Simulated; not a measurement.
# Al2O3: energy landscapes

This session takes Al2O3 and sets out to compute the harmonic modes and freeze in mode 4 at growing amplitude.

Program: an electronic-structure code. Level of theory: DFT r2SCAN, scalar-relativistic, plane waves, PAW. These are calculated values, not measurements.

1 further run of the same task is left out (set aside as unsound or not needed). Runs told in other sessions of the task aren't counted.

**1. The starting structure**

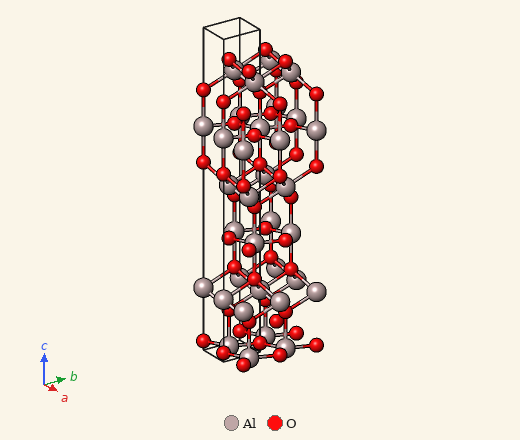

The starting structure, seen slightly off an axis (aluminium light grey, oxygen red). 2×2×1 cells are drawn. The cell drawn here is the conventional one.

Structure file:

```cif
data_structure
_symmetry_space_group_name_H-M 'R3m:H'
_symmetry_Int_Tables_number 160
_cell_length_a 3.0028
_cell_length_b 3.0028
_cell_length_c 17.3401
_cell_angle_alpha 90.000
_cell_angle_beta 90.000
_cell_angle_gamma 120.000
_cell_volume 135.40
loop_
_atom_site_label
_atom_site_type_symbol
_atom_site_symmetry_multiplicity
_atom_site_Wyckoff_symbol
_atom_site_fract_x
_atom_site_fract_y
_atom_site_fract_z
_atom_site_occupancy
Al1 Al 3 a 0.00000 0.00000 0.19305 1
Al2 Al 3 a 0.66667 0.33333 0.02665 1
O1 O 3 a 0.00000 0.00000 0.02805 1
O2 O 3 a 0.33333 0.66667 0.24880 1
O3 O 3 a 0.66667 0.33333 0.13978 1
```

It goes back to an entry of the Materials Project, which need not be the stable form.

It is the result of an earlier relaxation at this level (volume 9.03 Å³/atom; gap on the mesh: 5.07 eV).

**2. Zero of the scan**

The input, input.yaml:

```yaml
crystal:
  lattice:
    - [1.5013901911, 0.866828031, 5.7800285107]
    - [-1.5013901911, 0.866828031, 5.7800285107]
    - [0.0, -1.733656062, 5.7800285107]
  atoms:
    - { symbol: Al, position: [0.8069506709, 0.8069506709, 0.8069506709] }
    - { symbol: Al, position: [0.3066814007, 0.3066814007, 0.3066814007] }
    - { symbol: O, position: [0.971949662, 0.971949662, 0.971949662] }
    - { symbol: O, position: [0.4178672338, 0.4178672338, 0.4178672338] }
    - { symbol: O, position: [0.1935500127, 0.1935500127, 0.1935500127] }
basis:
  ecutwfc: 500
kpoints:
  mp_grid: { grid: [12, 12, 12] }
hamiltonian:
  xc: r2scan
scf:
  occupations: { method: gaussian, width: 0.05 }
output:
  forces: true
  stress: true
  eigenvalues: true
```

The run is started by

```
dft run input.yaml --threads 2 --pin off --max-ram 5120MiB --backend cpu --events-out ev --progress --plain --runs-dir out
```

Output, shortened:

```text
Warning: RAYON_NUM_THREADS=2 ignored (pool sized by the plan → 2); use --threads N
[...]
Pseudopotentials: kind: paw
Pseudopotential: Al, paw, valence charge 3, recommended cutoff 500 eV (meta_gga), Al.paw
Pseudopotential: O, paw, valence charge 6, recommended cutoff 500 eV (meta_gga), O.paw
Functional definition: r2SCAN
[...]
Crystal: 5 atoms, lattice volume = 45.134 Å³
Basis set: ecut = 500 eV, 1167 PW (Γ), FFT grids on a1−a3, a2−a3, a3, exchange–correlation on 96×96×180 points (64 copies of the dense FFT grid, shifted against one another)
Bands: 17, of which v1, the nominal top of the filled ones, is band 12 counted from 1 (11 counted from 0)
Symmetry: 6 space group operations
Space group: R3m (ITA 160), of the structure as read, at distance tolerance 3.6e-5 Å
k-points: 189 of 1728 (time reversal used)
[...]
SCF iter   1: F=—  HF=-2794.553928 eV  |F-HF|=—  |Δ(HF+E_count)|=         —  Δρ=9.18e-3  dr2=4.01e-2  dr2_τ=3.19e-1  ethr=1.77e-3  ⟨swp⟩=6.0  Hψ=19016  notcnv=0
[...]
SCF iter   8: F=-2794.780810 eV  HF=-2794.780810 eV  |F-HF|=1.14e-9  |Δ(HF+E_count)|=   1.46e-9  Δρ=3.46e-6  dr2=3.46e-9  dr2_τ=5.51e-10  ethr=4.17e-10  ⟨swp⟩=5.0  Hψ=12610  notcnv=0
[...]
SCF converged after 8 iterations
Free energy (F): -2794.780810 eV
[...]
E sigma→0 (E₀):  -2794.780810 eV
Fermi energy:    9.945777 eV
[...]
--- Forces (eV/Å), atoms counted from 1 ---
  atom   1  Al    -0.00000000    -0.00000000    -0.00022638
  atom   2  Al     0.00000000     0.00000000    -0.00016790
  atom   3  O      0.00000000     0.00000000    -0.00064187
  atom   4  O     -0.00000000    -0.00000000     0.00009561
  atom   5  O      0.00000000     0.00000000     0.00039851
[...]
--- Stress (GPa, compression-positive) ---
        0.004627       0.000000       0.000000
        0.000000       0.004627       0.000000
        0.000000       0.000000      -0.012288
  P = ⅓ Tr σ = -0.0010 GPa (-0.010 kbar)
--- Band table (eV; the first three rows and the last of 189) ---
  k-point 0: bands = ["-13.3969", "-11.6318", "-10.4815", "2.3574", "2.8941", "3.4306", "3.4306", "5.4869", "5.4869", "6.4021", "6.4021", "7.4131", "12.4784", "16.0128", "16.1548", "21.0056"]
[...]
```

Wall time 13 s (2 threads of Intel Xeon Platinum 8259CL at 2.50GHz (Skylake/Cascade Lake), shared host); peak memory 0.62 GiB.

The reference gives a free energy of -2794.7808 eV, pressure 0.00 GPa, largest force 0.001 eV/Å and gap on the mesh 5.07 eV.

**3. Zone-centre phonons by finite displacements**

input.yaml: that of step 2 with these lines changed.

```diff
@@ -20,4 +20,8 @@
 output:
-  forces: true
-  stress: true
   eigenvalues: true
+phonons:
+  method: fd
+  supercell: [1, 1, 1]
+  amplitude: 0.02
+  eigenvectors: true
+  dielectric: false
```

The run is started by

```
dft run input.yaml --threads 2 --pin off --max-ram 5120MiB --backend cpu --events-out ev --progress --plain --runs-dir out
```

Output, shortened:

```text
Warning: RAYON_NUM_THREADS=2 ignored (pool sized by the plan → 2); use --threads N
[...]
Pseudopotentials: kind: paw
Pseudopotential: Al, paw, valence charge 3, recommended cutoff 500 eV (meta_gga), Al.paw
Pseudopotential: O, paw, valence charge 6, recommended cutoff 500 eV (meta_gga), O.paw
Functional definition: r2SCAN
[...]
Crystal: 5 atoms, lattice volume = 45.134 Å³
Basis set: ecut = 500 eV, 1167 PW (Γ), exchange–correlation on 270×270×270 points (216 copies of the dense FFT grid, shifted against one another)
Bands: 17, of which v1, the nominal top of the filled ones, is band 12 counted from 1 (11 counted from 0)
Symmetry: 6 space group operations
k-points: 189 of 1728 (time reversal used)
[...]
SCF iter   1: F=—  HF=-2794.553980 eV  |F-HF|=—  |Δ(HF+E_count)|=         —  Δρ=9.18e-3  dr2=4.01e-2  dr2_τ=3.19e-1  ethr=1.77e-3  ⟨swp⟩=6.0  Hψ=19021  notcnv=0
[...]
Symmetry: 2 space group operations
[...]
--- Band table (eV; the first three rows and the last of 189) ---
  k-point 0: bands = ["-13.3970", "-11.6318", "-10.4815", "2.3574", "2.8940", "3.4305", "3.4305", "5.4870", "5.4870", "6.4021", "6.4021", "7.4131", "12.4784", "16.0129", "16.1548", "21.0056", "21.0056"]
[...]
--- Phonons: 10 displaced members + reference (amplitude 0.02 Å, Σ member SCF iterations 73) ---
  symmetry images taken by strict's conditions (phonons.symmetry_images: auto; settled by no image being taken that strict refuses)
  ASR residual: 4.632e-4 → 0.000e0 eV/Å²; symmetrization residual: 4.114e-4 eV/Å²
  largest component of a force at the reference: 6.4e-4 eV/Å
  ASR residual per site (eV/Å²): 2.52e-4 4.08e-4 4.63e-4 3.73e-4 2.08e-4
  Γ frequencies (cm⁻¹): 0.00 0.00 0.00 232.30 232.30 289.41 417.57 417.57 430.93 430.93 437.62 703.05 708.07 863.33 863.33
  density of states and harmonic sums: on the 24×24×24 q-mesh, interpolated from the force constants of a 1×1×1 supercell (no non-analytic term)
  largest difference from the sums on the solved wave vectors: F 2.15e-1 eV, S 4.73e-4 and C_V 2.58e-4 eV/K
[...]
```

Wall time 6 min (2 threads of Intel Xeon Platinum 8259CL at 2.50GHz (Skylake/Cascade Lake), shared host); peak memory 2.1 GiB.

Wavenumbers in cm⁻¹, from the file of eigenvectors (i: imaginary; no LO–TO term): 1: 0, 2: 0, 3: 0, 4: 232, 5: 232, 6: 289, 7: 418, 8: 418, 9: 431, 10: 431, 11: 438, 12: 703, 13: 708, 14: 863, 15: 863. Three modes near zero are the rigid translations.

**4. Setting up a frozen normal mode**

Mode 4 of the phonon run on this cell, counted from the lowest, is frozen in: each atom moves by x times its row below, so x is the largest displacement.

```
atom     ux      uy     uz
 Al1  0.000   1.000  0.000
 Al2  0.000  -0.862  0.000
  O3  0.000  -0.813  0.000
  O4  0.000   0.234  0.000
  O5  0.000   0.346  0.000
```

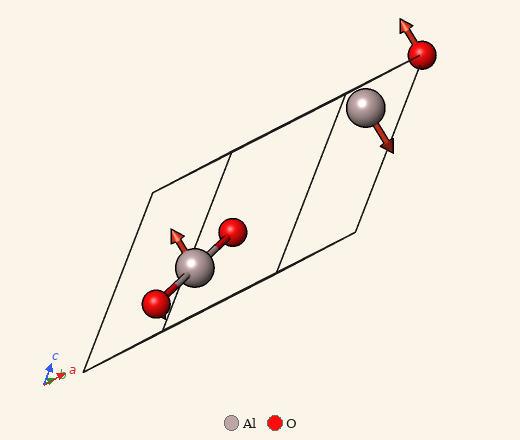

The mode's pattern as arrows, enlarged. Each atom of the cell is drawn once.

**5. At x = -0.300 Å**

The input, input.yaml:

```yaml
crystal:
  lattice:
    - [1.5013901911, 0.866828031, 5.7800285107]
    - [-1.5013901911, 0.866828031, 5.7800285107]
    - [0.0, -1.733656062, 5.7800285107]
  atoms:
    - { symbol: Al, position: [0.7492691029, 0.7492691029, 0.9223138069] }
    - { symbol: Al, position: [0.3564027956, 0.3564027956, 0.2072386109] }
    - { symbol: O, position: [1.0188340693, 1.0188340693, 0.8781808474] }
    - { symbol: O, position: [0.4043900304, 0.4043900304, 0.4448216405] }
    - { symbol: O, position: [0.173567255, 0.173567255, 0.2335155281] }
basis:
  ecutwfc: 500
kpoints:
  mp_grid: { grid: [12, 12, 12] }
hamiltonian:
  xc: r2scan
scf:
  occupations: { method: gaussian, width: 0.05 }
output:
  forces: true
  stress: true
  eigenvalues: true
```

The run is started by

```
dft run input.yaml --threads 2 --pin off --max-ram 5120MiB --backend cpu --events-out ev --progress --plain --runs-dir out
```

Output, shortened:

```text
Warning: RAYON_NUM_THREADS=2 ignored (pool sized by the plan → 2); use --threads N
[...]
Pseudopotentials: kind: paw
Pseudopotential: Al, paw, valence charge 3, recommended cutoff 500 eV (meta_gga), Al.paw
Pseudopotential: O, paw, valence charge 6, recommended cutoff 500 eV (meta_gga), O.paw
Functional definition: r2SCAN
[...]
Crystal: 5 atoms, lattice volume = 45.134 Å³
Basis set: ecut = 500 eV, 1167 PW (Γ), FFT grids on a1−a3, a2−a3, a3, exchange–correlation on 96×96×180 points (64 copies of the dense FFT grid, shifted against one another)
Bands: 17, of which v1, the nominal top of the filled ones, is band 12 counted from 1 (11 counted from 0)
Symmetry: 2 space group operations
Space group: Cm (ITA 8), of the structure as read, at distance tolerance 3.6e-5 Å
k-points: 476 of 1728 (time reversal used)
[...]
SCF converged after 8 iterations
Free energy (F): -2794.192406 eV
[...]
E sigma→0 (E₀):  -2794.192406 eV
Fermi energy:    9.907781 eV
[...]
--- Forces (eV/Å), atoms counted from 1 ---
  atom   1  Al     0.00000000     1.87605379     0.30321624
  atom   2  Al     0.00000000    -1.29841792     0.05798600
  atom   3  O      0.00000000    -1.09957244     0.05732151
  atom   4  O      0.00000000    -0.23947364    -0.47629353
  atom   5  O      0.00000000     0.76140957     0.05777844
[...]
--- Stress (GPa, compression-positive) ---
       -3.755211       0.000000       0.000000
        0.000000       8.338053       2.319365
        0.000000       2.319278       7.510523
  P = ⅓ Tr σ = 4.0311 GPa (40.311 kbar)
--- Band table (eV; the first three rows and the last of 476) ---
  k-point 0: bands = ["-13.4232", "-11.6019", "-10.4598", "2.4358", "2.8271", "3.3633", "3.5041", "5.3685", "5.5516", "6.5275", "6.5561", "7.5379", "12.2776", "15.8656", "16.0072", "20.7569"]
[...]
```

Run time: 31 s. Hardware: 2 threads of Intel Xeon Platinum 8259CL at 2.50GHz (Skylake/Cascade Lake), shared host; peak memory 0.89 GiB.

(Continued in part 2 of 2.)
